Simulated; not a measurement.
# Mg on the Ca site in CaF₂: how the atoms around it move

Mg on the Ca site in CaF₂, a crystal with space group Fm3̄m: charge state +1, in a supercell of 81 atoms whose total spin moment was set to 1 μB. The atoms were relaxed with PBEsol.

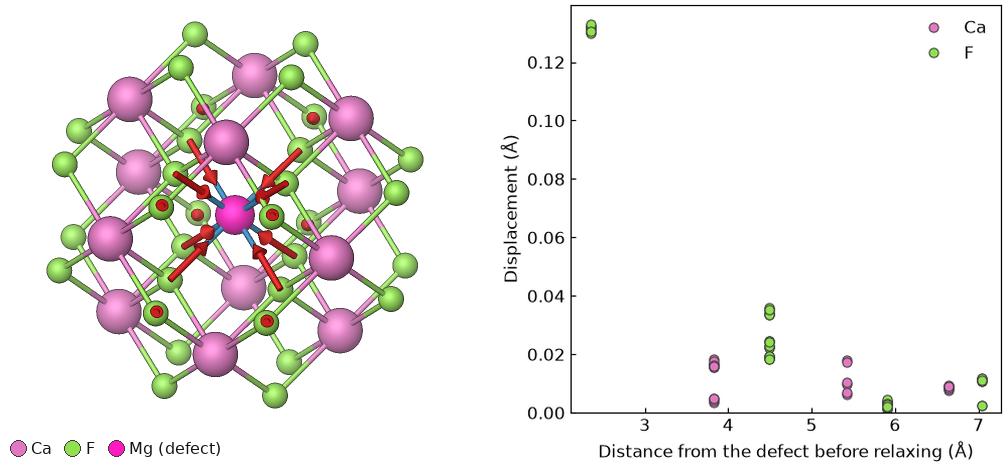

Left: the surroundings of the defect before relaxing, with arrows 11 times as long as the displacements. Right: how far each other atom moves.

The nearest neighbours of the Mg atom are eight F. Their distance from it shrinks from 2.35 to 2.22 Å on average. The largest displacement of another atom is 0.13 Å; beyond 5.7 Å, half the shortest distance between a defect and its periodic image, no atom moves by more than 0.02 Å.

The run (relaxation of atoms, PBEsol, spin-polarised, Ca26MgF54, 81 atoms, charge +1, k-mesh 1×1×1, cutoff 420 eV) took 16 min on 4 threads of Arm Neoverse V2, shared host.
